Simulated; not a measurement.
## Field-gradient calculation of W

The run: field-gradient calculation of W (Pm-3n, 8 atoms in the cell). Method and program: DFT, PBE, plane waves, PAW, no spin polarisation.

The structure derives from an entry of the Crystallography Open Database. Figures and captions count atoms from 1; the log counts them from 0 in places.

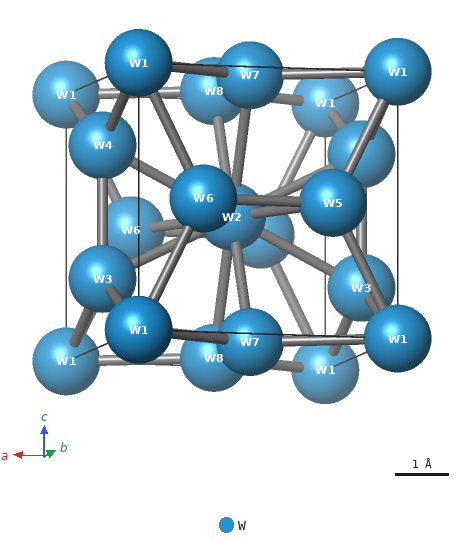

Fig. 1: The structure as given in the input (ball-and-stick view of the cell of the calculation, seen at an oblique angle; atoms are numbered from 1 in the order of the input). Near neighbours in the crystal (not all of them lie inside the picture): W has 12 W at 2.84 Å; W has 6 W at 2.54 to 2.84 Å.

Input
```yaml
crystal:
  lattice:
    - [5.083, 0.0, 0.0]
    - [0.0, 5.083, 0.0]
    - [0.0, 0.0, 5.083]
  atoms:
    - { symbol: W, position: [0.0, 0.0, 0.0] }
    - { symbol: W, position: [0.5, 0.5, 0.5] }
    - { symbol: W, position: [0.0, 0.5, 0.25] }
    - { symbol: W, position: [0.0, 0.5, 0.75] }
    - { symbol: W, position: [0.25, 0.0, 0.5] }
    - { symbol: W, position: [0.75, 0.0, 0.5] }
    - { symbol: W, position: [0.5, 0.75, 0.0] }
    - { symbol: W, position: [0.5, 0.25, 0.0] }
kpoints:
  mp_grid: { grid: [9, 9, 9] }
scf:
  occupations: { method: fermi_dirac, width: 0.05 }
  lower_state_search: "off"
hamiltonian:
  xc: pbe
  pseudopotentials: { kind: paw }
output:
  forces: true
  stress: true
  populations: true
  efg: { contact_densities: true }
  write_density: true
  write_potential: true
  elf: true
  volumetric_format: npy
```

Launch command:
```bash
dft run input.yaml --threads 1 --pin off --max-ram 3072MiB --backend cpu --events-out ev --progress --plain --runs-dir out
```

The program's output
```
W: output.efg is read without spin–orbit coupling, which moves field gradients at and beside such atoms by some per cent and up to a factor of two; PAW files take it under magnetization.noncollinear and magnetization.spin_orbit
Engine: dft, x86_64-unknown-linux-gnu
Pseudopotentials: kind: paw
Pseudopotential: W, paw, valence charge 14, recommended cutoff 420 eV (normal), W.paw
Functional definition: PBE
  parameter kappa = 0.804
  parameter beta = 0.06672455060314922
  exchange = pbe_x(kappa = kappa, mu = beta*pi^2/3)
  correlation = pbe_c(beta = beta)
Crystal: 8 atoms, lattice volume = 131.329 Å³
Basis set: ecut = 420 eV, 2553 PW (Γ), exchange–correlation on 72×72×72 points (8 copies of the dense FFT grid, shifted against one another)
Bands: 68, of which v1, the nominal top of the filled ones, is band 56 counted from 1 (55 counted from 0)
Symmetry: 48 space group operations
Space group: Pm-3n (ITA 223), of the structure as read, at distance tolerance 5.1e-5 Å
k-points: 35 of 729
Non-local potential: W, projectors of the file, l = 0: 3, l = 1: 2, l = 2: 2, l = 3: 1
PAW form: soft (Blöchl's): semilocal exchange-correlation on the pseudo side does not see the compensation charge
PAW one-centre angular grid: W, 590 points (default); XC on 64 Gauss nodes
Initial density: superposition of atomic densities (neutral atoms: chi_scale 0, normalization atom), corrected by the library's trained network
Initial wavefunctions: pseudopotential atomic-orbital guess
Functional: x = pbe(κ = 0.804, μ = 0.2195149727645171), c = pbe(β = 0.06672455060314922)
SCF iter   1: F=—  HF=-83077.872618 eV  |F-HF|=—  |Δ(HF+E_count)|=         —  Δρ=5.12e-3  dr2=2.45e-2  ethr=1.77e-3  ⟨swp⟩=4.1  Hψ=8760  notcnv=0  defer=34
preconditioner: auto → Kerker (q_TF=auto, 2.657 Å⁻¹)  [metal: Δε(μ)=0.033 eV  Ē_g=4.985 eV  σ=0.050 eV  W_gap=0.16  n_scr=32 (ndim 8)  ℏωp=22.4 eV  f_vac=0.000  D(μ)=3.42/eV (n_scr^D=26)]
SCF iter   2: F=—  HF=-83077.868918 eV  |F-HF|=—  |Δ(HF+E_count)|=   3.70e-3  Δρ=2.91e-3  dr2=6.95e-3  ethr=2.18e-5  ⟨swp⟩=1.1  Hψ=2770  notcnv=0  defer=38
SCF iter   3: F=—  HF=-83077.867776 eV  |F-HF|=—  |Δ(HF+E_count)|=   1.14e-3  Δρ=2.59e-4  dr2=4.54e-5  ethr=6.21e-6  ⟨swp⟩=2.0  Hψ=2864  notcnv=0  defer=38
SCF iter   4: F=—  HF=-83077.867628 eV  |F-HF|=—  |Δ(HF+E_count)|=   1.48e-4  Δρ=4.42e-5  dr2=8.16e-7  ethr=4.05e-8  ⟨swp⟩=2.2  Hψ=3816  notcnv=0  defer=38
iter 5 did not close the SCF: its close was put off for the readings that it lacked (scf_convergence_deferred on its scf_iter line)
SCF iter   5: F=-83077.867628 eV  HF=-83077.867628 eV  |F-HF|=6.90e-9  |Δ(HF+E_count)|=   4.37e-7  Δρ=6.08e-6  dr2=2.07e-8  ethr=7.28e-10  ⟨swp⟩=2.1  Hψ=3230  notcnv=0  defer=38
SCF iter   6: F=-83077.867628 eV  HF=-83077.867628 eV  |F-HF|=4.37e-11  |Δ(HF+E_count)|=   6.93e-9  Δρ=8.83e-7  dr2=5.95e-10  ethr=1.84e-11  ⟨swp⟩=11.9  Hψ=13765  notcnv=0
SCF 1 converged in 6 iterations: F = -83077.867628 eV  dr2 = 5.95e-10
  greatest PAW one-centre occupation: 1.000 electrons in one spin orbital (limit 2), on the W atom at site 0 (counted from 0), in its partial waves of l = 0
SCF converged after 6 iterations
Free energy (F): -83077.867628 eV
Harris-Foulkes:  -83077.867628 eV  (|F-HF|=4.37e-11)
Internal energy: -83077.840202 eV  (E = F + TS)
E sigma→0 (E₀):  -83077.853915 eV
Entropy (-TS):   -0.027426 eV (-3.428 meV/atom)
Fermi energy:    21.527483 eV
--- Per-component energies (eV) ---
  E_band       = -747.785239
  E_kinetic    = 3592.347269
  E_local      = -5043.715278  (includes V_loc(G=0)·N_el)
  E_nonlocal   = 3.255129
  E_hartree    = 1803.095219
  E_xc         = -2133.122042
  E_vxc        = -1907.143042  (∫ρ·V_xc dr)
  E_paw        = -68499.096444  (= ΣΔE_a)
  E_vpaw       = -998.719410  (= ΣTr[D̂ρ^β])
  E_aug_tail   = -0.000480  (compensation charges beyond the density's cutoff)
  E_ewald      = -12800.603576
  E_smearing   = -0.027426  (= −TS)
  E_closure    = -0.000000  (closes the sum)
  Σ components = -83077.867628   (vs F -83077.867628, Δ=0.00e0)
--- Forces (eV/Å), atoms counted from 1 ---
  atom   1  W      0.00000000    -0.00000000    -0.00000000
  atom   2  W      0.00000000    -0.00000000    -0.00000000
  atom   3  W      0.00000000     0.00000000    -0.00000000
  atom   4  W      0.00000000     0.00000000    -0.00000000
  atom   5  W     -0.00000000     0.00000000     0.00000000
  atom   6  W      0.00000000    -0.00000000    -0.00000000
  atom   7  W     -0.00000000    -0.00000000     0.00000000
  atom   8  W      0.00000000     0.00000000     0.00000000
  max |Σ_I F_I| component: 3.47e-17 eV/Å
--- Stress (GPa, compression-positive) ---
       -0.561653      -0.000000       0.000000
       -0.000000      -0.561653      -0.000000
        0.000000      -0.000000      -0.561653
  P = ⅓ Tr σ = -0.5617 GPa (-5.617 kbar)
--- PAW observables at the nuclei: V_zz in 10²¹ V/m², potentials from the cell's mean, atoms counted from 1 ---
  atom   1  W  V_zz =    +0.000000   η = 0.0000   by run symmetry: forbidden
            electrostatic potential = -14820.636786 V   contact ρ = 8822113.421569 e/Å³
  atom   2  W  V_zz =    +0.000000   η = 0.0000   by run symmetry: forbidden
            electrostatic potential = -14820.636786 V   contact ρ = 8822113.421569 e/Å³
  atom   3  W  V_zz =    -6.321730   η = 0.0000   by run symmetry: allowed
            electrostatic potential = -14820.269111 V   contact ρ = 8822107.510128 e/Å³
  atom   4  W  V_zz =    -6.321730   η = 0.0000   by run symmetry: allowed
            electrostatic potential = -14820.269111 V   contact ρ = 8822107.510128 e/Å³
  atom   5  W  V_zz =    -6.321730   η = 0.0000   by run symmetry: allowed
            electrostatic potential = -14820.269111 V   contact ρ = 8822107.510128 e/Å³
  atom   6  W  V_zz =    -6.321730   η = 0.0000   by run symmetry: allowed
            electrostatic potential = -14820.269111 V   contact ρ = 8822107.510128 e/Å³
  atom   7  W  V_zz =    -6.321730   η = 0.0000   by run symmetry: allowed
            electrostatic potential = -14820.269111 V   contact ρ = 8822107.510128 e/Å³
  atom   8  W  V_zz =    -6.321730   η = 0.0000   by run symmetry: allowed
            electrostatic potential = -14820.269111 V   contact ρ = 8822107.510128 e/Å³
--- Band table (eV; the first three rows and the last of 35) ---
  k-point 0: bands = ["-52.4643", "-52.4212", "-52.4212", "-52.2875", "-52.2875", "-52.2875", "-52.0694", "-52.0588", "-17.5150", "-17.5150", "-17.3803", "-17.0719", "-17.0719", "-17.0719", "-16.7571", "-16.7571", "-16.7571", "-16.5542", "-16.5542", "-16.5542", "-16.4584", "-16.4584", "-16.4584", "-16.1434", "-16.1434", "-16.1434", "-16.1334", "-16.1334", "-16.1334", "-15.7791", "-15.7791", "-15.7791", "12.3188", "15.7831", "15.7831", "16.7252", "17.2342", "17.2342", "17.2342", "17.8224", "18.1613", "18.1613", "18.1613", "18.7377", "18.7377", "18.7377", "18.8489", "19.4514", "19.4514", "19.4664", "19.4664", "19.4664", "20.0661", "20.0661", "21.0684", "21.0684", "21.0684", "23.1224", "23.1224", "23.1224", "23.1591", "23.1591", "23.1591", "23.3138", "23.3138", "24.4268", "24.4268", "25.4049"]
  k-point 1: bands = ["-52.4619", "-52.4219", "-52.4183", "-52.2920", "-52.2875", "-52.2875", "-52.0693", "-52.0592", "-17.5179", "-17.4902", "-17.3660", "-17.0682", "-17.0682", "-17.0481", "-16.7724", "-16.7724", "-16.7391", "-16.5513", "-16.5415", "-16.5415", "-16.4674", "-16.4674", "-16.4613", "-16.1679", "-16.1441", "-16.1396", "-16.1396", "-16.1279", "-16.1279", "-15.8331", "-15.7800", "-15.7800", "12.4332", "15.7244", "15.9042", "16.4592", "17.2334", "17.2334", "17.5812", "17.8182", "18.0718", "18.0718", "18.1728", "18.4662", "18.7894", "18.7894", "18.8014", "18.9800", "19.5227", "19.5227", "19.7077", "19.8668", "20.0936", "20.1107", "21.0542", "21.0542", "21.1892", "22.4633", "23.0601", "23.0601", "23.1070", "23.3056", "23.3056", "23.3248", "24.0955", "24.2888", "24.3512", "25.4113"]
  k-point 2: bands = ["-52.4555", "-52.4241", "-52.4091", "-52.3050", "-52.2875", "-52.2875", "-52.0687", "-52.0605", "-17.5235", "-17.4689", "-17.2724", "-17.0591", "-17.0591", "-16.9799", "-16.8032", "-16.8032", "-16.6947", "-16.5431", "-16.5245", "-16.5245", "-16.4821", "-16.4821", "-16.4697", "-16.2361", "-16.1752", "-16.1301", "-16.1301", "-16.1143", "-16.1143", "-15.9845", "-15.7825", "-15.7825", "12.7653", "15.5694", "16.0999", "16.1842", "17.2117", "17.2117", "17.6776", "17.9166", "17.9166", "17.9551", "18.2067", "18.2768", "18.6879", "18.7912", "18.8552", "18.8552", "19.7485", "19.7485", "19.9503", "20.0186", "20.2326", "20.2764", "20.9767", "20.9767", "21.5131", "21.8079", "22.8276", "22.8276", "23.0694", "23.3867", "23.6620", "23.6620", "24.0155", "24.1335", "24.9595", "25.4083"]
  k-point 34: bands = ["-52.3753", "-52.3718", "-52.3718", "-52.3483", "-52.3483", "-52.3463", "-52.0694", "-52.0693", "-16.9700", "-16.9690", "-16.9690", "-16.8318", "-16.8318", "-16.8241", "-16.8033", "-16.7738", "-16.5898", "-16.5801", "-16.5801", "-16.5183", "-16.5183", "-16.5106", "-16.5106", "-16.4800", "-16.4800", "-16.4696", "-16.2018", "-16.2018", "-16.2009", "-16.1860", "-16.1790", "-16.1790", "16.1766", "16.3277", "16.3277", "16.5995", "16.6520", "16.6520", "16.9693", "17.0056", "18.3129", "18.3129", "18.3387", "18.3387", "19.0541", "19.0541", "19.1955", "19.2125", "19.2879", "19.2879", "19.7606", "19.7606", "19.7626", "20.4597", "20.6362", "20.6362", "22.3824", "22.3824", "22.8576", "23.0545", "23.4254", "23.4254", "24.0333", "24.2540", "24.2677", "24.2677", "24.3958", "24.3958"]
--- Löwdin populations: 8 sites ---
  site symbol       q [e]
     0      W     13.8821
     1      W     13.8821
     2      W     13.8586
     3      W     13.8586
     4      W     13.8586
     5      W     13.8586
     6      W     13.8586
     7      W     13.8586
  spilling = 0.009680 (of n_electrons = 112.000000)
```

File populations.tsv
```
# site	symbol	l	j	q
# orbitals = lowdin
# n_electrons = 112.000000
# spilling = 0.009680
0	W	0_5S	-	1.964061
0	W	0_6S	-	0.891136
0	W	1_5P	-	5.991992
0	W	2_5D	-	5.034867
1	W	0_5S	-	1.964061
1	W	0_6S	-	0.891136
1	W	1_5P	-	5.991992
1	W	2_5D	-	5.034867
2	W	0_5S	-	1.962448
2	W	0_6S	-	0.906002
2	W	1_5P	-	5.986800
2	W	2_5D	-	5.003376
3	W	0_5S	-	1.962448
3	W	0_6S	-	0.906002
3	W	1_5P	-	5.986800
3	W	2_5D	-	5.003376
4	W	0_5S	-	1.962448
4	W	0_6S	-	0.906002
4	W	1_5P	-	5.986800
4	W	2_5D	-	5.003376
5	W	0_5S	-	1.962448
5	W	0_6S	-	0.906002
5	W	1_5P	-	5.986800
5	W	2_5D	-	5.003376
6	W	0_5S	-	1.962448
6	W	0_6S	-	0.906002
6	W	1_5P	-	5.986800
6	W	2_5D	-	5.003376
7	W	0_5S	-	1.962448
7	W	0_6S	-	0.906002
7	W	1_5P	-	5.986800
7	W	2_5D	-	5.003376
```

File rho_z.tsv
```
# z_ang	rho[e/angstrom^3]
# format = dft-planar-average/11
# lattice	5.083000000	0.000000000	0.000000000
# lattice	0.000000000	5.083000000	0.000000000
# lattice	0.000000000	0.000000000	5.083000000
# sites	8
# site	74	0.000000000	0.000000000	0.000000000
# site	74	2.541500000	2.541500000	2.541500000
# site	74	0.000000000	2.541500000	1.270750000
# site	74	0.000000000	2.541500000	3.812250000
# site	74	1.270750000	0.000000000	2.541500000
# site	74	3.812250000	0.000000000	2.541500000
# site	74	2.541500000	3.812250000	0.000000000
# site	74	2.541500000	1.270750000	0.000000000
0.000000	1.302472e0
0.141194	1.272797e0
0.282389	1.170798e0
0.423583	9.963360e-1
0.564778	8.029520e-1
0.705972	6.628994e-1
0.847167	6.041677e-1
0.988361	5.998852e-1
1.129556	6.085388e-1
1.270750	6.115501e-1
1.411944	6.085388e-1
1.553139	5.998852e-1
1.694333	6.041677e-1
1.835528	6.628994e-1
1.976722	8.029520e-1
2.117917	9.963360e-1
2.259111	1.170798e0
2.400306	1.272797e0
2.541500	1.302472e0
2.682694	1.272797e0
2.823889	1.170798e0
2.965083	9.963360e-1
3.106278	8.029520e-1
3.247472	6.628994e-1
3.388667	6.041677e-1
3.529861	5.998852e-1
3.671056	6.085388e-1
3.812250	6.115501e-1
3.953444	6.085388e-1
4.094639	5.998852e-1
4.235833	6.041677e-1
4.377028	6.628994e-1
4.518222	8.029520e-1
4.659417	9.963360e-1
4.800611	1.170798e0
4.941806	1.272797e0
```

File v_z.tsv
```
# z_ang	v_es[eV]	v_tot[eV]
# format = dft-planar-average/11
# xc	pbe
# density_cutoff_ev	1680
# datasets	W=:simpson_from_first_knot:soft
# lattice	5.083000000	0.000000000	0.000000000
# lattice	0.000000000	5.083000000	0.000000000
# lattice	0.000000000	0.000000000	5.083000000
# sites	8
# site	74	0.000000000	0.000000000	0.000000000
# site	74	2.541500000	2.541500000	2.541500000
# site	74	0.000000000	2.541500000	1.270750000
# site	74	0.000000000	2.541500000	3.812250000
# site	74	1.270750000	0.000000000	2.541500000
# site	74	3.812250000	0.000000000	2.541500000
# site	74	2.541500000	3.812250000	0.000000000
# site	74	2.541500000	1.270750000	0.000000000
0.000000	3.278550e0	-1.243563e1
0.141194	3.708272e0	-1.182950e1
0.282389	4.927364e0	-1.010024e1
0.423583	6.717841e0	-7.566198e0
0.564778	8.849546e0	-4.622396e0
0.705972	1.107143e1	-1.726204e0
0.847167	1.302367e1	6.363163e-1
0.988361	1.433313e1	2.101035e0
1.129556	1.495572e1	2.703956e0
1.270750	1.513470e1	2.846260e0
1.411944	1.495572e1	2.703956e0
1.553139	1.433313e1	2.101035e0
1.694333	1.302367e1	6.363163e-1
1.835528	1.107143e1	-1.726204e0
1.976722	8.849546e0	-4.622396e0
2.117917	6.717841e0	-7.566198e0
2.259111	4.927364e0	-1.010024e1
2.400306	3.708272e0	-1.182950e1
2.541500	3.278550e0	-1.243563e1
2.682694	3.708272e0	-1.182950e1
2.823889	4.927364e0	-1.010024e1
2.965083	6.717841e0	-7.566198e0
3.106278	8.849546e0	-4.622396e0
3.247472	1.107143e1	-1.726204e0
3.388667	1.302367e1	6.363163e-1
3.529861	1.433313e1	2.101035e0
3.671056	1.495572e1	2.703956e0
3.812250	1.513470e1	2.846260e0
3.953444	1.495572e1	2.703956e0
4.094639	1.433313e1	2.101035e0
4.235833	1.302367e1	6.363163e-1
4.377028	1.107143e1	-1.726204e0
4.518222	8.849546e0	-4.622396e0
4.659417	6.717841e0	-7.566198e0
4.800611	4.927364e0	-1.010024e1
4.941806	3.708272e0	-1.182950e1
```

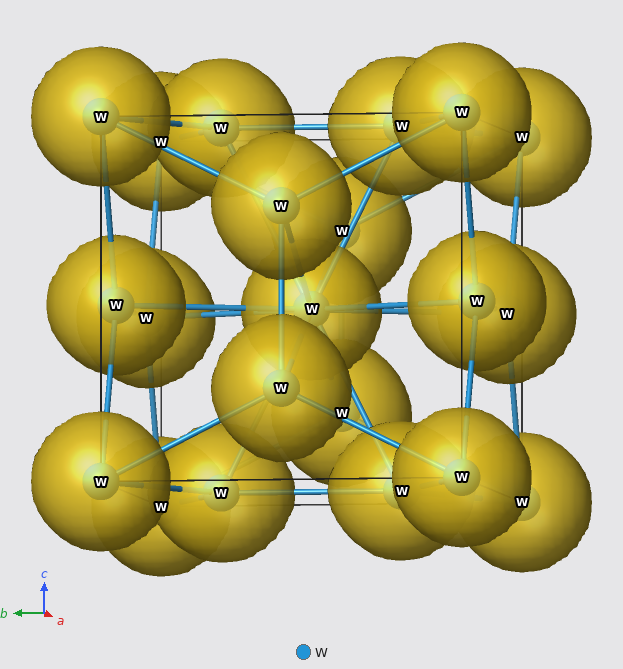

Fig. 2: Isosurface of the valence charge density (pseudo) at 0.8 e/Å³ (yellow), seen at an oblique angle. Sticks mark near contacts. The outline is the cell set on symmetry axes. At this value the density breaks into separate islands; it holds about 65 % of the electrons treated as valence (semicore included). It is pinched off along the W–W (2.54 Å) and W–W (2.84 Å) contacts. On the grid the lowest density along these lines, outside the cores, is 0.59 e/Å³ (W–W, 2.54 Å) and 0.36 e/Å³ (W–W, 2.84 Å). The fields are those of the smooth PAW valence density.

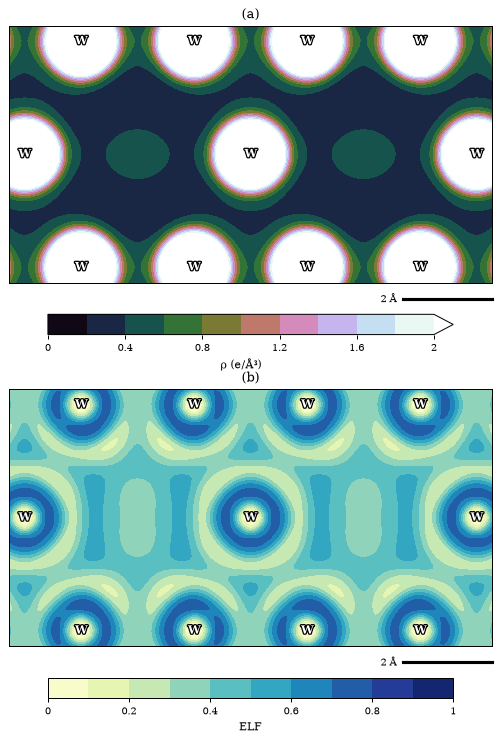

Fig. 3: (a) valence electron density; (b) electron localisation function on the (100) plane of the conventional cell. W–W (2.54 Å): the density is about 0.59 e/Å³ at the midpoint; the ELF is about 0.40 at the midpoint (metallic bonding. W–W (2.84 Å): the density is about 0.36 e/Å³ at the midpoint; the ELF is about 0.40 at the midpoint, which marks metallic bonding. Away from the nuclei the density in this plane falls to 0.25 e/Å³ at its lowest. The ELF has a maximum of about 0.55 in the space between the atoms. The strong features right at W lie inside the PAW spheres (semicore, d or f shells) and say nothing about bonding.

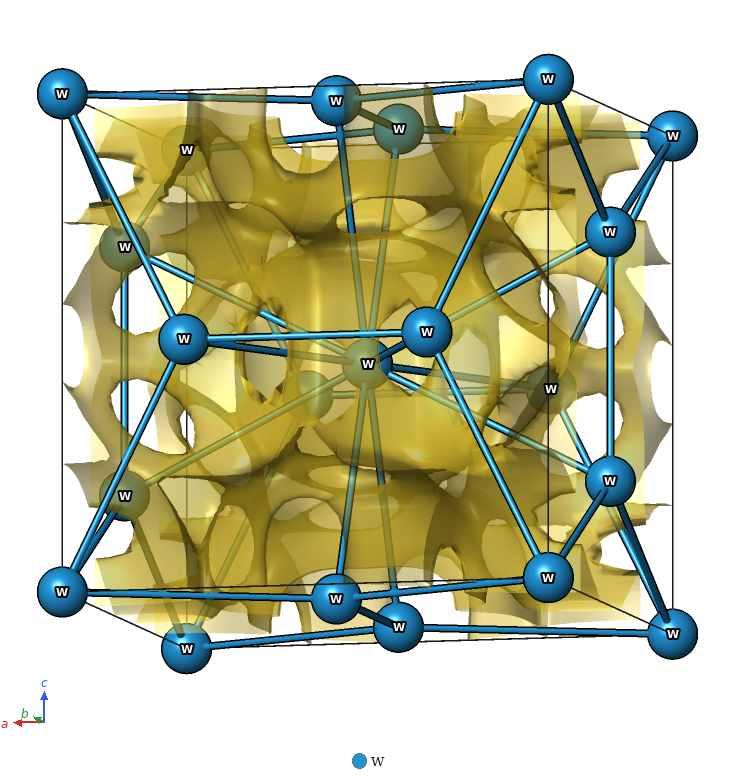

Fig. 4: Isosurface of the ELF at 0.4 (yellow), seen at an oblique angle. Core shells and regions of very low density are left out. Sticks mark near contacts. The outline is the cell set on symmetry axes. The ELF exceeds this value in one network that runs through the whole crystal, counted in one cell of 8 atoms. Along the contacts the grid gives the following. W–W (2.54 Å): the ELF is about 0.40 at the midpoint, as expected for nearly free electrons, as in a simple metal. W–W (2.84 Å): the ELF is about 0.40 at the midpoint (nearly free electrons, as in a simple metal).

Key numbers

| quantity | value |
| --- | --- |
| outcome | converged |
| space group (tolerance 0.01 Å) | Pm-3n (223) |
| electrons treated | 112 |
| free energy | −83077.8676 eV |
| Fermi energy | 21.527 eV |
| pressure | −0.56 GPa |
| field gradient V_zz (10²¹ V/m²) | W 0.0000, W 0.0000, W −6.32, W −6.32, W −6.32, W −6.32, W −6.32, W −6.32 |
| largest force (length of the vector) | under 0.001 eV/Å |
| hardware | 1 thread of Intel Xeon (Granite Rapids), 64 GiB of memory available, shared host |
| wall time | 16 s |
| peak memory | 0.56 GiB |

Remarks

Settings chosen away from the usual ones: scf.lower_state_search = "off". Warnings of the run: the field gradients leave out spin–orbit coupling. Spin–orbit coupling is left out, which matters for W.
